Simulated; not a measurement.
## Quasi-harmonic thermodynamics of CaS (Oldhamite, Fm-3m)

How much does CaS (Oldhamite) expand with temperature?

Experimental results on record:
- heat capacity C_P per formula unit 47.4 J/mol/K near room temperature (given in “High-Throughput Prediction of Finite-Temperature Properties using the Quasi-Harmonic Approximation”, 2016, arXiv:1603.06924)

Program: an electronic-structure code. Level of theory: DFT LDA, scalar-relativistic, plane waves, PAW. Results are calculated unless marked as measured.

The database entry behind the starting cell differs from later determinations by our own check (0.1 to 0.3 % short, probably kX units), so it need not match the best structure at ambient conditions.

## (1) Set-up

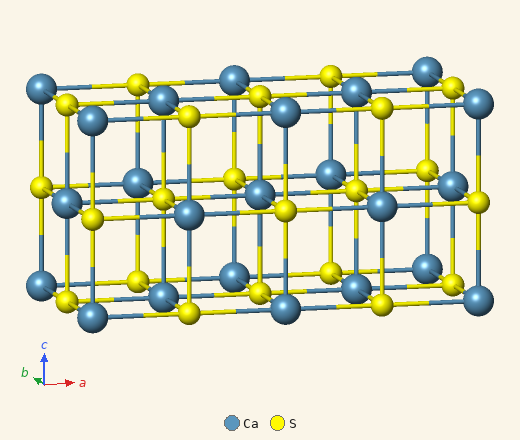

Start, viewed slightly off an axis; calcium blue, sulfur yellow. 2×1×1 cells are drawn. This picture shows the conventional cell, with its axes. Some periodic images of atoms are drawn too.

## (2) A first coarse run

A cheap single point shows whether the cell is a metal or an insulator and how far it is from rest; that sets the k-mesh and the occupations of what follows.

input.yaml

```yaml
crystal:
  lattice:
    - [0.0, 2.843, 2.843]
    - [2.843, 0.0, 2.843]
    - [2.843, 2.843, 0.0]
  atoms:
    - { symbol: Ca, position: [0.0, 0.0, 0.0] }
    - { symbol: S, position: [0.5, 0.5, 0.5] }
kpoints:
  mp_grid: { grid: [6, 6, 6] }
hamiltonian:
  xc: lda
scf:
  occupations: { method: gaussian, width: 0.1 }
output:
  forces: true
  stress: true
  eigenvalues: true
```

The run is started by

```
$ dft run input.yaml --threads 4 --pin off --max-ram 16384MiB --backend cpu --events-out ev --progress --plain --runs-dir out
```

Numbers of over 12 decimals in the logs are rounded to 6 here.

The log of the run:

```text
Engine: dft, aarch64-unknown-linux-gnu
Pseudopotentials: kind: paw
Pseudopotential: Ca, paw, valence charge 10, recommended cutoff 420 eV (normal), Ca.paw
Pseudopotential: S, paw, valence charge 6, recommended cutoff 420 eV (normal), S.paw
Functional definition: SPW92
  exchange = slater_x
  correlation = pw_c
Crystal: 2 atoms, lattice volume = 45.958 Å³
Basis set: ecut = 420 eV, 893 PW (Γ)
Bands: 12, of which v1, the nominal top of the filled ones, is band 8 counted from 1 (7 counted from 0)
Symmetry: 48 space group operations
Space group: Fm-3m (ITA 225), of the structure as read, at distance tolerance 3.6e-5 Å
k-points: 16 of 216
Non-local potential: Ca, projectors of the file, l = 0: 3, l = 1: 2, l = 2: 2
Non-local potential: S, projectors of the file, l = 0: 2, l = 1: 2, l = 2: 2
PAW form: soft (Blöchl's): semilocal exchange-correlation on the pseudo side does not see the compensation charge
PAW frozen core: Ca, regenerated for the run's functional, and the local potential with it (the file was generated under x = pbe(κ = 0.804, μ = 0.219515), c = pbe(β = 0.066725))
PAW frozen core: S, regenerated for the run's functional, and the local potential with it (the file was generated under x = pbe(κ = 0.804, μ = 0.219515), c = pbe(β = 0.066725))
PAW one-centre angular grid: Ca, 110 points (default); XC on 64 Gauss nodes
PAW one-centre angular grid: S, 110 points (default); XC on 64 Gauss nodes
Initial density: superposition of atomic densities (neutral atoms: chi_scale 0, normalization atom), corrected by the library's trained network
Initial wavefunctions: pseudopotential atomic-orbital guess
Functional: x = slater, c = lda
SCF iter   1: F=—  HF=-2646.667740 eV  |F-HF|=—  |Δ(HF+E_count)|=         —  Δρ=5.77e-3  dr2=1.58e-2  ethr=1.77e-3  ⟨swp⟩=6.6  Hψ=1287  notcnv=0
preconditioner: auto → none  [insulator: Δε(μ)=2.050 eV  Ē_g=16.076 eV  σ=0.100 eV  W_gap=1.00  n_scr=14 (ndim 8)  ℏωp=20.5 eV  f_vac=0.000  D(μ)=0.00/eV (n_scr^D=0)  ε∞_Penn≈2.6]
SCF iter   2: F=—  HF=-2646.663451 eV  |F-HF|=—  |Δ(HF+E_count)|=   4.29e-3  Δρ=2.64e-3  dr2=1.53e-3  ethr=9.88e-5  ⟨swp⟩=2.1  Hψ=365  notcnv=0
SCF iter   3: F=—  HF=-2646.663100 eV  |F-HF|=—  |Δ(HF+E_count)|=   3.51e-4  Δρ=1.02e-3  dr2=3.29e-4  ethr=9.54e-6  ⟨swp⟩=2.8  Hψ=291  notcnv=0
SCF iter   4: F=—  HF=-2646.663025 eV  |F-HF|=—  |Δ(HF+E_count)|=   7.49e-5  Δρ=1.40e-4  dr2=6.18e-6  ethr=2.06e-6  ⟨swp⟩=1.9  Hψ=233  notcnv=0
SCF iter   5: F=—  HF=-2646.663025 eV  |F-HF|=—  |Δ(HF+E_count)|=   4.22e-7  Δρ=1.74e-5  dr2=4.43e-8  ethr=3.86e-8  ⟨swp⟩=2.0  Hψ=253  notcnv=0
SCF iter   6: F=-2646.663025 eV  HF=-2646.663025 eV  |F-HF|=1.04e-9  |Δ(HF+E_count)|=   9.61e-9  Δρ=2.20e-6  dr2=1.50e-9  ethr=2.77e-10  ⟨swp⟩=2.0  Hψ=651  notcnv=0
SCF 1 converged in 6 iterations: F = -2646.663025 eV  dr2 = 1.50e-9
  greatest PAW one-centre occupation: 0.996 electrons in one spin orbital (limit 2), on the Ca atom at site 0 (counted from 0), in its partial waves of l = 0
SCF converged after 6 iterations
Free energy (F): -2646.663025 eV
Harris-Foulkes:  -2646.663025 eV  (|F-HF|=1.04e-9)
Internal energy: -2646.663025 eV  (E = F + TS)
E sigma→0 (E₀):  -2646.663025 eV
Fermi energy:    6.859407 eV
--- Per-component energies (eV) ---
  E_band       = -136.125388
  E_kinetic    = 385.766369
  E_local      = -824.803297  (includes V_loc(G=0)·N_el)
  E_nonlocal   = 96.031413
  E_hartree    = 268.863204
  E_xc         = -232.785393
  E_vxc        = -259.455882  (∫ρ·V_xc dr)
  E_paw        = -1385.037590  (= ΣΔE_a)
  E_vpaw       = -71.389770  (= ΣTr[D̂ρ^β])
  E_aug_tail   = -0.000003  (compensation charges beyond the density's cutoff)
  E_ewald      = -955.134092
  E_core_change = 0.436363  (= ΣΔE_core)
  E_smearing   = -0.000000  (= −TS)
  E_closure    = -0.000000  (closes the sum)
  Σ components = -2646.663025   (vs F -2646.663025, Δ=0.00e0)
--- Forces (eV/Å), atoms counted from 1 ---
  atom   1  Ca    -0.00000000     0.00000000     0.00000000
  atom   2  S      0.00000000    -0.00000000    -0.00000000
  max |Σ_I F_I| component: 3.62e-30 eV/Å
--- Stress (GPa, compression-positive) ---
       -3.832144      -0.000000      -0.000000
        0.000000      -3.832144      -0.000000
       -0.000000       0.000000      -3.832144
  P = ⅓ Tr σ = -3.8321 GPa (-38.321 kbar)
--- Band table (eV; the first three rows and the last of 16) ---
  k-point 0: bands = [... 4 lower, -5.5294, 5.7897, 5.7897, 5.7897, 9.6921, 9.7542, 9.7542, 9.7542]
  k-point 1: bands = [... 4 lower, -5.3369, 4.6985, 5.4053, 5.4053, 9.7567, 10.1493, 10.1493, 10.9679]
  k-point 2: bands = [... 4 lower, -4.9185, 3.2158, 4.8267, 4.8267, 10.1245, 11.0899, 11.0899, 12.2894]
  k-point 15: bands = [... 4 lower, -4.7958, 3.6771, 4.3404, 4.3621, 9.2741, 11.5226, 11.5294, 12.1792]
```

Elapsed: 0.87 s, on 4 threads of Arm Neoverse V1, shared host; peak memory 0.27 GiB.

In the SCF lines HF is the Harris–Foulkes energy and dr2 the Hartree energy of the density residual, in eV; the loop may stop once dr2 is under the threshold and the program's other checks hold. Hψ counts applications of the Hamiltonian.

This step gave:

```yaml
pressure: -3.832 GPa
gap_on_the_k_mesh: 2.139 eV
volume_per_atom: 22.98 Å³
```

The start is under -3.8 GPa at this level and looks like an insulator or semiconductor on this mesh.

## (3) Finding the static equilibrium

The vibrations must be taken about the equilibrium of this functional, not about the starting cell, so the structure is relaxed.

input.yaml, the sections that differ from step 2:

```yaml
kpoints:
  mp_grid: { grid: [8, 8, 8] }
scf:
  occupations: { method: gaussian, width: 0.02 }
relax:
  adjacent_minimum: "off"
  f_tol: 0.005
  max_steps: 80
  cell: { stress_tol: 0.05 }
# crystal, hamiltonian, output: as in step 2
```

The log of the run:

```text
[...]
Crystal: 2 atoms, lattice volume = 45.958 Å³
Basis set: ecut = 420 eV, 893 PW (Γ)
Bands: 12, of which v1, the nominal top of the filled ones, is band 8 counted from 1 (7 counted from 0)
Symmetry: 48 space group operations
[...]
k-points: 29 of 512
[...]
SCF iter   1: F=—  HF=-2646.668593 eV  |F-HF|=—  |Δ(HF+E_count)|=         —  Δρ=5.78e-3  dr2=1.58e-2  ethr=1.77e-3  ⟨swp⟩=7.4  Hψ=2483  notcnv=0
[...]
SCF iter   6: F=-2646.663669 eV  HF=-2646.663669 eV  |F-HF|=1.59e-9  |Δ(HF+E_count)|=   1.08e-8  Δρ=2.59e-6  dr2=2.30e-9  ethr=3.24e-10  ⟨swp⟩=2.0  Hψ=1189  notcnv=0
SCF 1 converged in 6 iterations: F = -2646.663669 eV  dr2 = 2.30e-9
[...]
relax step   1: F+E_penalty+E_count = -2646.66366882 eV  Δ(F+E_penalty+E_count) = +0.000e0 eV  max|allowed force component| = 2.843e-30 eV/Å  Δτ_max = 0.0000 Å  P = -3.841 GPa  Ω = 45.958 Å³  (6 SCF iters, dr2 threshold 1.00e-7 eV, accepted)
Crystal: 2 atoms, lattice volume = 41.470 Å³
Basis set: ecut = 420 eV, 869 PW (Γ)
[...]
iter 1 solved again at ethr=5.21e-5 eV; its pass at ethr=3.10e-3 eV (dr2=8.34e-3 eV) is discarded
[...]
SCF iter   5: F=-2646.687251 eV  HF=-2646.687251 eV  |F-HF|=1.68e-8  |Δ(HF+E_count)|=   2.25e-7  Δρ=2.93e-5  dr2=1.04e-7  ethr=1.25e-9  ⟨swp⟩=3.2  Hψ=1422  notcnv=0
SCF 2 converged in 5 iterations: F = -2646.687251 eV  dr2 = 1.04e-7
relax step   2: F+E_penalty+E_count = -2646.68725081 eV  Δ(F+E_penalty+E_count) = -2.358e-2 eV  max|allowed force component| = 2.457e-30 eV/Å  Δτ_max = 0.0000 Å  P = +2.758 GPa  Ω = 41.470 Å³  energy of the carried Pulay correction = +1.836e-4 eV  (5 SCF iters, dr2 threshold 2.00e-7 eV, accepted)
Crystal: 2 atoms, lattice volume = 43.234 Å³
[...]
SCF iter   5: F=-2646.700315 eV  HF=-2646.700315 eV  |F-HF|=2.86e-9  |Δ(HF+E_count)|=   5.23e-8  Δρ=1.28e-5  dr2=2.19e-8  ethr=1.25e-9  ⟨swp⟩=5.0  Hψ=1686  notcnv=0
SCF 3 converged in 5 iterations: F = -2646.700315 eV  dr2 = 2.19e-8
relax step   3: F+E_penalty+E_count = -2646.70031476 eV  Δ(F+E_penalty+E_count) = -1.306e-2 eV  max|allowed force component| = 1.749e-29 eV/Å  Δτ_max = 0.0000 Å  P = -0.265 GPa  Ω = 43.234 Å³  energy of the carried Pulay correction = +1.092e-4 eV  (5 SCF iters, dr2 threshold 2.00e-7 eV, accepted)
[...]
relax step   4: F+E_penalty+E_count = -2646.70046218 eV  Δ(F+E_penalty+E_count) = -1.474e-4 eV  max|allowed force component| = 2.751e-30 eV/Å  Δτ_max = 0.0000 Å  P = -0.015 GPa  Ω = 43.074 Å³  energy of the carried Pulay correction = +1.158e-4 eV  (4 SCF iters, dr2 threshold 1.75e-7 eV, accepted)
[...]
SCF iter   1: F=—  HF=-2646.700363 eV  |F-HF|=—  |Δ(HF+E_count)|=         —  Δρ=3.52e-5  dr2=9.69e-8  ethr=8.64e-7  ⟨swp⟩=2.5  Hψ=3330  notcnv=0
eigensolver tolerance schedule: the retry pair's looser diagonalisation over-reported the residual by 1425.16 of it (diagonalisation noise at 0.66 of the residual, at the tolerance the schedule requests for it); recorded, not acted on — ethr = c·dr2/N_el stays at c = 1.0e-1
[...]
SCF iter   2: F=—  HF=-2646.700361 eV  |F-HF|=—  |Δ(HF+E_count)|=   1.88e-6  Δρ=1.91e-5  dr2=4.78e-8  ethr=6.05e-10  ⟨swp⟩=2.5  Hψ=602  notcnv=0
[...]
SCF iter   6: F=-2646.700361 eV  HF=-2646.700361 eV  |F-HF|=1.82e-12  |Δ(HF+E_count)|=  2.73e-12  Δρ=5.95e-8  dr2=1.60e-12  ethr=1.00e-12  ⟨swp⟩=5.6  Hψ=1303  notcnv=0
SCF 5 converged in 6 iterations: F = -2646.700361 eV  dr2 = 1.60e-12
relax step   5: F+E_penalty+E_count = -2646.70036133 eV  Δ(F+E_penalty+E_count) = +1.009e-4 eV  max|allowed force component| = 1.791e-30 eV/Å  Δτ_max = 0.0000 Å  P = -0.016 GPa  Ω = 43.074 Å³  stress off target by 1.61e-2 GPa  SCF on the basis re-selected at this cell (its energy is not comparable with the rows above)  (6 SCF iters)
basis re-selected at this cell: Δ(F+E_penalty+E_count) = +1.009e-4 eV, ΔP = -0.001 GPa vs the last step (what re-selecting the basis moved, of the pressure what is left beyond the Pulay correction that the steps carried, after the strain that the cell walked since its last selection, with what the two solves' SCF thresholds leave and, on support functions, any second-order correction that the steps lacked; it is no m [...]
SCF converged after 6 iterations
Free energy (F): -2646.700361 eV
[...]
Internal energy: -2646.700361 eV  (E = F + TS)
E sigma→0 (E₀):  -2646.700361 eV
Fermi energy:    7.477211 eV
[...]
--- Stress (GPa, compression-positive) ---
       -0.016114      -0.000000      -0.000000
       -0.000000      -0.016114       0.000000
       -0.000000      -0.000000      -0.016114
  P = ⅓ Tr σ = -0.0161 GPa (-0.161 kbar)
--- Band table (eV; the first three rows and the last of 29) ---
  k-point 0: bands = [... 4 lower, -5.0526, 6.4900, 6.4900, 6.4900, 10.4278, 10.4278, 10.4278, 10.8151]
  k-point 1: bands = [... 4 lower, -4.9213, 5.7553, 6.2195, 6.2195, 10.4700, 10.6813, 10.6813, 11.5943]
  k-point 2: bands = [... 4 lower, -4.5872, 4.4725, 5.7037, 5.7037, 10.6189, 11.3209, 11.3209, 12.7388]
  k-point 28: bands = [... 4 lower, -4.1821, 4.5347, 4.5347, 4.7503, 11.1982, 11.1982, 12.5111, 13.0642]
--- Relaxed structure (4 steps of the walk, 4 accepted, 1 SCFs on fresh bases) ---
  F+E_penalty+E_count = -2646.70036133 eV   max|allowed force component| = 1.791e-30 eV/Å   (the final SCF, on the basis selected at the relaxed cell)
  cell:  # Å, volume = 43.0738 Å³
    - [0, 2.782239, 2.782239]
    - [2.782239, 0, 2.782239]
    - [2.782239, 2.782239, 0]
  atoms:
    - { symbol: Ca, position: [0, 0, 0] }
    - { symbol: S, position: [0.5, 0.5, 0.5] }
```

Elapsed: 1.8 s, on 4 threads; peak memory 0.3 GiB.

The steps of the relaxation:

```csv
step,energy less that of the first step (eV),largest force component (eV/Å),pressure (GPa),volume (Å³)
1,0.0000,0.0000,-3.84,45.96
2,-0.0236,0.0000,2.76,41.47
3,-0.0366,0.0000,-0.26,43.23
4,-0.0368,0.0000,-0.02,43.07
5*,-0.0367,0.0000,-0.02,43.07
```

Relaxation steps marked * repeat the geometry before them on a plane-wave basis chosen anew for their cell, so energy and pressure can jump there.

The run keeps the 48 symmetry operations that it works with, so distortions that break them were not tested.

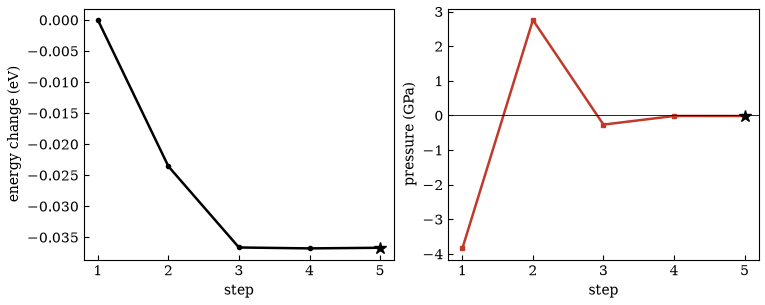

Energy and pressure along the relaxation. Stars mark steps on a basis chosen anew.

```csv
"conventional cell, symmetrised",before,after,change
a (Å),5.686,5.564,-2.1 %
b (Å),5.686,5.564,-2.1 %
c (Å),5.686,5.564,-2.1 %
volume (Å³/atom),22.98,21.54,-6.3 %
```

Final coordinates:

```
Ca S
1.0
     0.00000    2.78224    2.78224
     2.78224    0.00000    2.78224
     2.78224    2.78224    0.00000
Ca S
1 1
Cartesian
  0.0000 0.0000 0.0000
  2.7822 2.7822 2.7822
```

Numbers from this step:

| Item | Value |
| --- | --- |
| pressure | -0.01611 GPa |
| gap on the k-mesh | 1.974 eV |
| volume per atom | 21.54 Å³ |

The relaxation ends with a pressure of -0.02 GPa.

## (4) Relaxing to small residual forces and stress

The relaxation is repeated with tighter thresholds on force and stress, since phonons are sensitive to what is left; a change of mesh or smearing in the input moves the cell too.

input.yaml, the sections that differ from step 3:

```yaml
crystal:
  lattice:
    - [0.0, 2.7822386682, 2.7822386682]
    - [2.7822386682, 0.0, 2.7822386682]
    - [2.7822386682, 2.7822386682, 0.0]
  atoms:
    - { symbol: Ca, position: [0.0, 0.0, 0.0] }
    - { symbol: S, position: [0.5, 0.5, 0.5] }
scf:
  occupations: { method: fixed }
relax:
  adjacent_minimum: "off"
  f_tol: 0.001
  max_steps: 60
  cell: { stress_tol: 0.01 }
# kpoints, hamiltonian, output: as in step 3
```

The log of the run:

```text
[...]
Crystal: 2 atoms, lattice volume = 43.074 Å³
Basis set: ecut = 420 eV, 869 PW (Γ)
Bands: 12, of which v1, the nominal top of the filled ones, is band 8 counted from 1 (7 counted from 0)
Symmetry: 48 space group operations
[...]
k-points: 29 of 512
[...]
k-point 28: bands = [... 4 lower, -4.1785, 4.5383, 4.5383, 4.7537, 11.2028, 11.2028, 12.5165, 13.0701]
--- Relaxed structure (2 steps of the walk, 2 accepted, 1 SCFs on fresh bases) ---
[...]
cell:  # Å, volume = 43.0573 Å³
    - [0, 2.781884, 2.781884]
    - [2.781884, 0, 2.781884]
    - [2.781884, 2.781884, 0]
  atoms:
    - { symbol: Ca, position: [0, 0, 0] }
    - { symbol: S, position: [0.500000, 0.500000, 0.500000] }
[key lines of the parts left out:]
SCF converged after 7 iterations
Free energy (F): -2646.700362 eV
Fermi energy:    6.494333 eV
P = ⅓ Tr σ = 0.0097 GPa (0.097 kbar)
```

The job ended after 1.1 s (4 threads; peak memory 0.29 GiB; 3.4 s of CPU time).

Little changed from the start: no atom moved by 0.005 Å and no cell edge by 0.1 %.

Numbers from this step:

| Quantity | Value |
| --- | --- |
| pressure | 0.009720 GPa |
| gap on the k-mesh | 1.973 eV |
| volume per atom | 21.53 Å³ |

The residual pressure is 0.0097 GPa, small enough for phonons.

(Part 1 of 4 ends here.)

[Logs are printed without paths, hosts, clocks, repeated set-up lines and the standing remarks that a program may print on its own settings, such as how far it seeks lower states.]

[Hosts, paths, dates, database ids (printed as entryN), source tags and the programs' standing remarks are cut or masked in the printed files.]

[A step with changed settings may run another functional than the one named; its input shows which.]
